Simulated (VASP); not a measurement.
**Driving VASP from ASE on Hf**

Do ASE scripts that read Hf from different structure formats give one answer, and do several routes find one equilibrium volume? All runs use PBE. Left out of this account: 1 further run (self-consistent run: a reference on another mesh). This is not the structure that Hf takes at ambient conditions. The start is a cell from a database of measured crystal structures.

Method: PBE; plane waves and PAW (Hf_pv), in VASP 6.6.1.

## 1. The structure

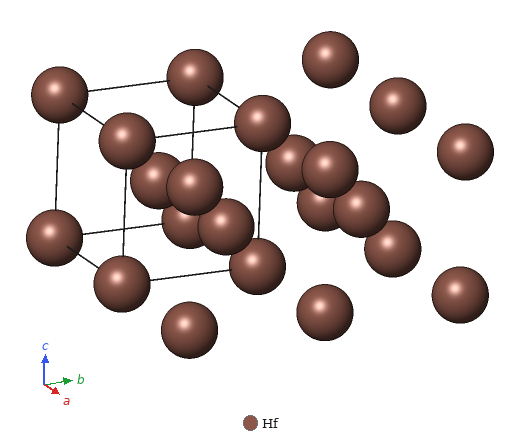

Start, viewed slightly off an axis; hafnium brown. 2×2×1 cells are drawn. This picture shows the conventional cell, with its axes. Some periodic images of atoms are drawn too.

Structure file:

```cif
data_structure
_symmetry_space_group_name_H-M 'P 1'
_symmetry_Int_Tables_number 1
_cell_length_a 3.1264
_cell_length_b 3.1264
_cell_length_c 3.1264
_cell_angle_alpha 109.471
_cell_angle_beta 109.471
_cell_angle_gamma 109.471
_cell_volume 23.52
loop_
_atom_site_label
_atom_site_type_symbol
_atom_site_fract_x
_atom_site_fract_y
_atom_site_fract_z
_atom_site_occupancy
Hf1 Hf 0.00000 0.00000 0.00000 1
```

## 2. A single point (PBE, through ASE)

A single point through ASE, with the structure read from a POSCAR.

Contents of run.py:

```python
import numpy as np
from ase.calculators.vasp import Vasp
from ase.io import read
from ase.dft.bandgap import bandgap

atoms = read('structure.vasp')

calc = Vasp(
    xc='pbe',
    pp='PBE',
    prec='Accurate',
    encut=400,
    ediff=1e-06,
    nelm=100,
    ismear=-1,
    sigma=0.05,
    lreal=False,
    algo='Normal',
    nbands=11,
    lasph=True,
    lorbit=11,
    lwave=False,
    lcharg=False,
    kpar=2,
    isif=2,
    pp_version='64',
    setups={'Hf': '_pv'},
    kpts=(15, 15, 15),
    gamma=True,
    txt='vasp.out',
)
atoms.calc = calc

print("energy (eV):", round(atoms.get_potential_energy(), 6))
print("Fermi level (eV):", round(calc.get_fermi_level(), 4))
print("forces (eV/A):")
print(np.round(atoms.get_forces(), 4))
print("stress (GPa, Voigt, tension positive):", np.round(atoms.get_stress() * 160.21766, 3))
gap, p1, p2 = bandgap(calc, direct=False)
print("gap on the mesh (eV):", round(gap, 4))
```

Contents of structure.vasp:

```
Hf
1.0
   -1.8050000000      1.8050000000      1.8050000000
    1.8050000000     -1.8050000000      1.8050000000
    1.8050000000      1.8050000000     -1.8050000000
Hf
1
Direct
    0.0000000000      0.0000000000      0.0000000000
```

PAW data sets: Hf_pv (PBE family, release 64).

On the command line:

```sh
export ASE_VASP_COMMAND="mpirun -np 2 vasp_std"
python run.py
```

Log:

```text
energy (eV): -9.719515
Fermi level (eV): 4.2557
forces (eV/A):
[[ 0. -0.  0.]]
stress (GPa, Voigt, tension positive): [ 5.317  5.317  5.317 -0.    -0.    -0.   ]
gap on the mesh (eV): 0.0
```

It took 4.6 s on 2 MPI ranks of Intel Xeon 6975P-C (Granite Rapids), shared host; peak memory 0.25 GiB; 7.5 s of CPU time.

Lines that name or quote the potential files are left out of all logs, and their timing lines are given in words.

The INCAR that ASE wrote:

```
ENCUT = 400.000000
SIGMA = 0.050000
EDIFF = 1.00e-06
ALGO = Normal
GGA = PE
PREC = Accurate
ISIF = 2
ISMEAR = -1
KPAR = 2
LORBIT = 11
NBANDS = 11
NELM = 100
LASPH = .TRUE.
LCHARG = .FALSE.
LWAVE = .FALSE.
LREAL = .FALSE.
```

ASE turned this into the KPOINTS:

```
KPOINTS created by Atomic Simulation Environment
0
Gamma
15 15 15
0 0 0
```

vasp.out:

```text
[banner, memory and clock lines left out]
running    2 mpi-ranks, on    1 nodes
 distrk:  each k-point on    1 cores,    2 groups
 distr:  one band on    1 cores,    1 groups

 POSCAR found type information on POSCAR Hf
 POSCAR found :  1 types and       1 ions
 LDA part: xc-table for (Slater+PW92), standard interpolation
 POSCAR, INCAR and KPOINTS ok, starting setup
 FFT: planning ... GRIDC
 FFT: planning ... GRID_SOFT
 FFT: planning ... GRID
 WAVECAR not read
 entering main loop
       N       E                     dE             d eps       ncg     rms          rms(c)
DAV:   1     0.103857816758E+02    0.10386E+02   -0.50087E+03  2664   0.681E+02
DAV:   2    -0.970616612497E+01   -0.20092E+02   -0.19445E+02  3187   0.136E+02
DAV:   3    -0.101049449079E+02   -0.39878E+00   -0.39661E+00  3271   0.139E+01
DAV:   4    -0.101066906392E+02   -0.17457E-02   -0.17455E-02  2990   0.113E+00
DAV:   5    -0.101067020113E+02   -0.11372E-04   -0.11371E-04  3311   0.788E-02    0.441E+01
DAV:   6    -0.982144659524E+01    0.28526E+00   -0.24935E-01  2898   0.363E+00    0.253E+01
DAV:   7    -0.973201315796E+01    0.89433E-01   -0.32903E-01  2991   0.403E+00    0.111E+00
DAV:   8    -0.972816325610E+01    0.38499E-02   -0.22278E-02  2907   0.105E+00    0.959E-02
DAV:   9    -0.972816673825E+01   -0.34822E-05   -0.27477E-04  3459   0.150E-01    0.540E-02
DAV:  10    -0.972817228599E+01   -0.55477E-05   -0.22482E-05  3077   0.367E-02    0.319E-02
DAV:  11    -0.972817222361E+01    0.62384E-07   -0.28452E-06  3129   0.125E-02
   1 F= -.97281722E+01 E0= -.97195150E+01  d E =-.173144E-01
```

OUTCAR, selected parts (step 2):

```text
ion  position               nearest neighbor table
   1  0.000  0.000  0.000-

  LATTYP: Found a body centered cubic cell.
 ALAT       =     3.6100000000

 Subroutine GETGRP returns: Found 48 space group operations
 (whereof 48 operations were pure point group operations)

The static configuration has the point symmetry O_h .

 Found    120 irreducible k-points:

   k-points           NKPTS =    120   k-points in BZ     NKDIM =    120   number of bands    NBANDS=     11

   dimension x,y,z NGX =    20 NGY =   20 NGZ =   20
   dimension x,y,z NGXF=    40 NGYF=   40 NGZF=   40

   ENCUT  =  400.0 eV  29.40 Ry    5.42 a.u.   5.10  5.10  5.10*2*pi/ulx,y,z

   NELECT =      10.0000    total number of electrons

 k-points in reciprocal lattice and weights: KPOINTS created by Atomic Simulation Env
   0.00000000  0.00000000  0.00000000       0.000
   0.06666667  0.00000000  0.00000000       0.004
   0.13333333  0.00000000  0.00000000       0.004
   0.20000000  0.00000000  0.00000000       0.004
   0.26666667  0.00000000  0.00000000       0.004
   0.33333333  0.00000000  0.00000000       0.004
   0.40000000  0.00000000  0.00000000       0.004
   0.46666667  0.00000000  0.00000000       0.004
   0.06666667  0.06666667  0.00000000       0.007
[...]
-0.46666667 -0.46666667  0.40000000       0.002
  -0.46666667  0.46666667  0.46666667       0.002

 average (electrostatic) potential at core
       1 -37.8740

 E-fermi :   4.2557

 k-point     1 :       0.0000    0.0000    0.0000
  band No.  band energies     occupation
      1     -25.7858      2.00000
      2     -25.7858      2.00000
      3     -25.7858      2.00000
      4      -2.6287      2.00000
      5       5.7302      0.00000
      6       5.7302      0.00000
      7       5.7302      0.00000
      8       8.3674      0.00000
      9       8.3674      0.00000
    ...

 k-point     2 :       0.0667    0.0000    0.0000
  band No.  band energies     occupation
      1     -25.8175      2.00000
      2     -25.7958      2.00000
      3     -25.7859      2.00000
      4      -2.4735      2.00000
      5       5.6217      0.00000
      6       5.6882      0.00000
      7       5.8821      0.00000
      8       8.1947      0.00000
      9       8.3663      0.00000
    ...

 k-point     3 :       0.1333    0.0000    0.0000
  band No.  band energies     occupation
      1     -25.9060      2.00000
      2     -25.8240      2.00000
      3     -25.7862      2.00000
      4      -2.0249      2.00000
      5       5.3338      0.00000
      6       5.5040      0.00000
      7       6.3316      0.00000
      8       7.8946      0.00000
      9       8.3764      0.00000
    ...

  Total       -0.7807055     -0.7807055     -0.7807055     -0.0000000     -0.0000000      0.0000000
  in kB      -53.1748405    -53.1748405    -53.1748405     -0.0000000     -0.0000000      0.0000000
  external PRESSURE =     -53.1748405 kB  Pullay stress =       0.0000000 kB

  energy-cutoff  :      400.00
  volume of cell :       23.52
      direct lattice vectors                 reciprocal lattice vectors
    -1.805000000  1.805000000  1.805000000     0.000000000  0.277008310  0.277008310
     1.805000000 -1.805000000  1.805000000     0.277008310  0.000000000  0.277008310
     1.805000000  1.805000000 -1.805000000     0.277008310  0.277008310  0.000000000

 POSITION                                       TOTAL-FORCE (eV/Angst)
 -----------------------------------------------------------------------------------
      0.00000      0.00000      0.00000         0.000000     -0.000000      0.000000
 -----------------------------------------------------------------------------------
    total drift:                                0.000000      0.000000      0.000000

  FREE ENERGIE OF THE ION-ELECTRON SYSTEM (eV)
  ---------------------------------------------------
  free  energy   TOTEN  =        -9.7281722236 eV

  energy  without entropy=       -9.7108578183  energy(sigma->0) =       -9.71951502

 total charge
# of ion       s       p       d       tot
------------------------------------------
    1        0.373   6.345   1.523   8.240

[... 3 further parts left out ...]
```

Harder data sets than Hf_pv exist (the GW ones), and pressures, volumes and forces can shift noticeably with them. At this level the cell is under a tension of 5.3 GPa, so at these settings it is away from equilibrium.

This step gave:

| Quantity | Value |
| --- | --- |
| SCF cycles | 11 |
| electrons | 10 |
| bands | 11 |
| irreducible k-points | 120 |
| symmetry operations | 48 |
| free energy (TOTEN) | -9.728 eV |
| energy at zero smearing | -9.720 eV |
| Fermi energy | 4.256 eV |
| pressure | -5.317 GPa |
| metallic | yes |

The pressure is -5.32 GPa and the largest force 0.000 eV/Å, so the cell is not at a minimum at these settings.

## 3. Total energy, forces and stress (PBE, through ASE)

System of this step: Hf. Symmetry: Im-3m, No. 229, cubic system. Conventional cell: a = 3.610 Å, b = 3.610 Å, c = 3.610 Å, α = 90.00°, β = 90.00°, γ = 90.00°. Nearest to Hf lie 8 Hf at 3.13 Å.

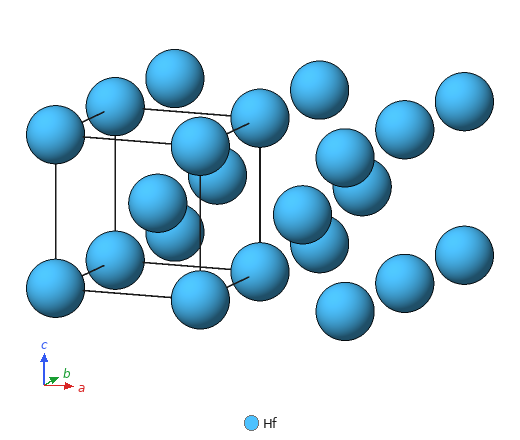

The cell of this step (hafnium blue). 2×2×1 cells are drawn. Some periodic images of atoms are drawn too.

The single point through ASE, with the structure read from a CIF with its space group. The file expands to the conventional cell of 2 atoms, on a 6×6×6 mesh.

run.py, as its differences from that of step 2:

```diff
@@ -5,3 +5,3 @@
 
-atoms = read('structure.vasp')
+atoms = read('Hf.cif')
 
@@ -18,3 +18,3 @@
     algo='Normal',
-    nbands=11,
+    nbands=16,
     lasph=True,
@@ -27,3 +27,3 @@
     setups={'Hf': '_pv'},
-    kpts=(15, 15, 15),
+    kpts=(6, 6, 6),
     gamma=True,
```

Contents of Hf.cif:

```cif
data_Hf
_cell_length_a 3.61000000
_cell_length_b 3.61000000
_cell_length_c 3.61000000
_cell_angle_alpha 90.00000000
_cell_angle_beta 90.00000000
_cell_angle_gamma 90.00000000
_space_group_name_H-M_alt 'Im-3m'
_space_group_name_Hall '-I 4 2 3'
_space_group_IT_number 229
loop_
_space_group_symop_operation_xyz
'x,y,z'
'-x,-y,-z'
'-y,x,z'
'y,-x,-z'
'-x,-y,z'
'x,y,-z'
'y,-x,z'
'-y,x,-z'
'x,-y,-z'
'-x,y,z'
'-y,-x,-z'
'y,x,z'
'-x,y,-z'
'x,-y,z'
'y,x,-z'
'-y,-x,z'
'z,x,y'
'-z,-x,-y'
'z,-y,x'
'-z,y,-x'
'z,-x,-y'
'-z,x,y'
'z,y,-x'
'-z,-y,x'
'-z,x,-y'
'z,-x,y'
'-z,-y,-x'
'z,y,x'
'-z,-x,y'
'z,x,-y'
'-z,y,x'
'z,-y,-x'
'y,z,x'
'-y,-z,-x'
'x,z,-y'
'-x,-z,y'
'-y,z,-x'
'y,-z,x'
'-x,z,y'
'x,-z,-y'
'-y,-z,x'
'y,z,-x'
'-x,-z,-y'
'x,z,y'
'y,-z,-x'
'-y,z,x'
'x,-z,y'
'-x,z,-y'
'x+1/2,y+1/2,z+1/2'
'-x+1/2,-y+1/2,-z+1/2'
'-y+1/2,x+1/2,z+1/2'
'y+1/2,-x+1/2,-z+1/2'
'-x+1/2,-y+1/2,z+1/2'
'x+1/2,y+1/2,-z+1/2'
'y+1/2,-x+1/2,z+1/2'
'-y+1/2,x+1/2,-z+1/2'
'x+1/2,-y+1/2,-z+1/2'
'-x+1/2,y+1/2,z+1/2'
'-y+1/2,-x+1/2,-z+1/2'
'y+1/2,x+1/2,z+1/2'
'-x+1/2,y+1/2,-z+1/2'
'x+1/2,-y+1/2,z+1/2'
'y+1/2,x+1/2,-z+1/2'
'-y+1/2,-x+1/2,z+1/2'
'z+1/2,x+1/2,y+1/2'
'-z+1/2,-x+1/2,-y+1/2'
'z+1/2,-y+1/2,x+1/2'
'-z+1/2,y+1/2,-x+1/2'
'z+1/2,-x+1/2,-y+1/2'
'-z+1/2,x+1/2,y+1/2'
'z+1/2,y+1/2,-x+1/2'
'-z+1/2,-y+1/2,x+1/2'
'-z+1/2,x+1/2,-y+1/2'
'z+1/2,-x+1/2,y+1/2'
'-z+1/2,-y+1/2,-x+1/2'
'z+1/2,y+1/2,x+1/2'
'-z+1/2,-x+1/2,y+1/2'
'z+1/2,x+1/2,-y+1/2'
'-z+1/2,y+1/2,x+1/2'
'z+1/2,-y+1/2,-x+1/2'
'y+1/2,z+1/2,x+1/2'
'-y+1/2,-z+1/2,-x+1/2'
'x+1/2,z+1/2,-y+1/2'
'-x+1/2,-z+1/2,y+1/2'
'-y+1/2,z+1/2,-x+1/2'
'y+1/2,-z+1/2,x+1/2'
'-x+1/2,z+1/2,y+1/2'
'x+1/2,-z+1/2,-y+1/2'
'-y+1/2,-z+1/2,x+1/2'
'y+1/2,z+1/2,-x+1/2'
'-x+1/2,-z+1/2,-y+1/2'
'x+1/2,z+1/2,y+1/2'
'y+1/2,-z+1/2,-x+1/2'
'-y+1/2,z+1/2,x+1/2'
'x+1/2,-z+1/2,y+1/2'
'-x+1/2,z+1/2,-y+1/2'
loop_
_atom_site_label
_atom_site_type_symbol
_atom_site_symmetry_multiplicity
_atom_site_Wyckoff_symbol
_atom_site_fract_x
_atom_site_fract_y
_atom_site_fract_z
_atom_site_occupancy
Hf1 Hf 2 a 0.0000000000 0.0000000000 0.0000000000 1
```

Log:

```text
energy (eV): -19.432781
Fermi level (eV): 4.2123
forces (eV/A):
[[-0.  0.  0.]
 [ 0. -0. -0.]]
stress (GPa, Voigt, tension positive): [ 5.492  5.492  5.492 -0.    -0.    -0.   ]
gap on the mesh (eV): 0.0
```

It took 3.2 s on 2 MPI ranks; peak memory 0.24 GiB; 4.6 s of CPU time.

The INCAR that ASE wrote:

```
ENCUT = 400.000000
SIGMA = 0.050000
EDIFF = 1.00e-06
ALGO = Normal
GGA = PE
PREC = Accurate
ISIF = 2
ISMEAR = -1
KPAR = 2
LORBIT = 11
NBANDS = 16
NELM = 100
LASPH = .TRUE.
LCHARG = .FALSE.
LWAVE = .FALSE.
LREAL = .FALSE.
```

The KPOINTS that ASE wrote:

```
KPOINTS created by Atomic Simulation Environment
0
Gamma
6 6 6
0 0 0
```

vasp.out:

```text
[banner, memory and clock lines left out]
running    2 mpi-ranks, on    1 nodes
 distrk:  each k-point on    1 cores,    2 groups
 distr:  one band on    1 cores,    1 groups

 POSCAR found type information on POSCAR Hf
 POSCAR found :  1 types and       2 ions
 LDA part: xc-table for (Slater+PW92), standard interpolation
 POSCAR, INCAR and KPOINTS ok, starting setup
 FFT: planning ... GRIDC
 FFT: planning ... GRID_SOFT
 FFT: planning ... GRID
 WAVECAR not read
 entering main loop
       N       E                     dE             d eps       ncg     rms          rms(c)
DAV:   1     0.403802820241E+02    0.40380E+02   -0.97618E+03   648   0.956E+02
DAV:   2    -0.187191807867E+02   -0.59099E+02   -0.57387E+02   856   0.219E+02
DAV:   3    -0.201907002444E+02   -0.14715E+01   -0.14661E+01   872   0.246E+01
DAV:   4    -0.202029400554E+02   -0.12240E-01   -0.12237E-01   768   0.276E+00
DAV:   5    -0.202031304241E+02   -0.19037E-03   -0.19024E-03   864   0.275E-01    0.616E+01
DAV:   6    -0.196335276705E+02    0.56960E+00   -0.59379E-01   688   0.499E+00    0.353E+01
DAV:   7    -0.194585710997E+02    0.17496E+00   -0.83149E-01   704   0.569E+00    0.164E+00
DAV:   8    -0.194493942848E+02    0.91768E-02   -0.52700E-02   712   0.152E+00    0.128E-01
DAV:   9    -0.194494185561E+02   -0.24271E-04   -0.94652E-04   856   0.229E-01    0.160E-01
DAV:  10    -0.194494241354E+02   -0.55793E-05   -0.10036E-04   728   0.691E-02    0.299E-01
DAV:  11    -0.194494205770E+02    0.35584E-05   -0.27865E-05   720   0.358E-02    0.443E-03
DAV:  12    -0.194494208684E+02   -0.29137E-06   -0.84117E-07   520   0.710E-03
   1 F= -.19449421E+02 E0= -.19432781E+02  d E =-.332789E-01
```

Parts of OUTCAR (step 3):

```text
  LATTYP: Found a simple cubic cell.
 ALAT       =     3.6100000000

The static configuration has the point symmetry O_h .

 Found     20 irreducible k-points:

   k-points           NKPTS =     20   k-points in BZ     NKDIM =     20   number of bands    NBANDS=     16

   dimension x,y,z NGX =    24 NGY =   24 NGZ =   24
   dimension x,y,z NGXF=    48 NGYF=   48 NGZF=   48

   ENCUT  =  400.0 eV  29.40 Ry    5.42 a.u.   5.89  5.89  5.89*2*pi/ulx,y,z

   NELECT =      20.0000    total number of electrons

 E-fermi :   4.2123

 k-point     1 :       0.0000    0.0000    0.0000
  band No.  band energies     occupation
    ...
      5     -25.7801      2.00000
      6     -25.7801      2.00000
      7      -2.6285      2.00000
      8       1.8821      2.00000
      9       1.8821      2.00000
     10       5.7330      0.00000
     11       5.7330      0.00000
     12       5.7330      0.00000
     13       8.3700      0.00000
     14       8.3700      0.00000
    ...

 k-point     2 :       0.1667    0.0000    0.0000
  band No.  band energies     occupation
    ...
      5     -25.8113      2.00000
      6     -25.8113      2.00000
      7      -2.1497      2.00000
      8       2.1358      2.00000
      9       2.1563      2.00000
     10       5.6446      0.00000
     11       5.6446      0.00000
     12       5.9702      0.00000
     13       7.5642      0.00000
     14       8.5743      0.00000
    ...

  Total       -1.6126966     -1.6126966     -1.6126966      0.0000000      0.0000000      0.0000000
  in kB      -54.9214073    -54.9214073    -54.9214073      0.0000000      0.0000000      0.0000000
  external PRESSURE =     -54.9214073 kB  Pullay stress =       0.0000000 kB

  energy-cutoff  :      400.00
  volume of cell :       47.05
      direct lattice vectors                 reciprocal lattice vectors
     3.610000000  0.000000000  0.000000000     0.277008310  0.000000000  0.000000000
     0.000000000  3.610000000  0.000000000     0.000000000  0.277008310  0.000000000
     0.000000000  0.000000000  3.610000000     0.000000000  0.000000000  0.277008310

 POSITION                                       TOTAL-FORCE (eV/Angst)
 -----------------------------------------------------------------------------------
      0.00000      0.00000      0.00000        -0.000000      0.000000      0.000000
      1.80500      1.80500      1.80500         0.000000     -0.000000     -0.000000
 -----------------------------------------------------------------------------------
    total drift:                                0.000000      0.000000     -0.000000

  FREE ENERGIE OF THE ION-ELECTRON SYSTEM (eV)
  ---------------------------------------------------
  free  energy   TOTEN  =       -19.4494208684 eV

  energy  without entropy=      -19.4161419987  energy(sigma->0) =      -19.43278143

 total charge
# of ion       s       p       d       tot
------------------------------------------
    1        0.372   6.341   1.527   8.240
    2        0.372   6.341   1.527   8.240
--------------------------------------------------
tot          0.744  12.682   3.053  16.480

[... 1 part as in an earlier step ...]

[... 7 further parts left out ...]
```

The k-mesh is coarse for a metal. At this level the cell is under a tension of 5.5 GPa, so at these settings it is away from equilibrium.

Numbers from this step:

```yaml
scf_cycles: 12
electrons: 20
bands: 16
irreducible_k_points: 20
free_energy_toten: -19.45 eV
energy_at_zero_smearing: -19.43 eV
fermi_energy: 4.212 eV
pressure: -5.492 GPa
```

The energy lies +3.12 meV an atom from the first script, since this cell and mesh sample the zone at other points.

(Part 1 of 3 ends here.)

[Lines on the potential files, build, host, timing and source positions are cut from VASP's logs without a mark.]

[Logs are printed without paths, hosts, clocks, repeated set-up lines and the standing remarks that a program may print on its own settings, such as how far it seeks lower states.]

[Hosts, paths, dates, database ids (printed as entryN), source tags and the programs' standing remarks are cut or masked in the printed files.]

[A measured line is paired with the nearest computed mode of its activity, which favours agreement.]

[In band tables of VASP the shares of atoms and orbitals are scaled to a sum of 1 inside the atoms' spheres.]
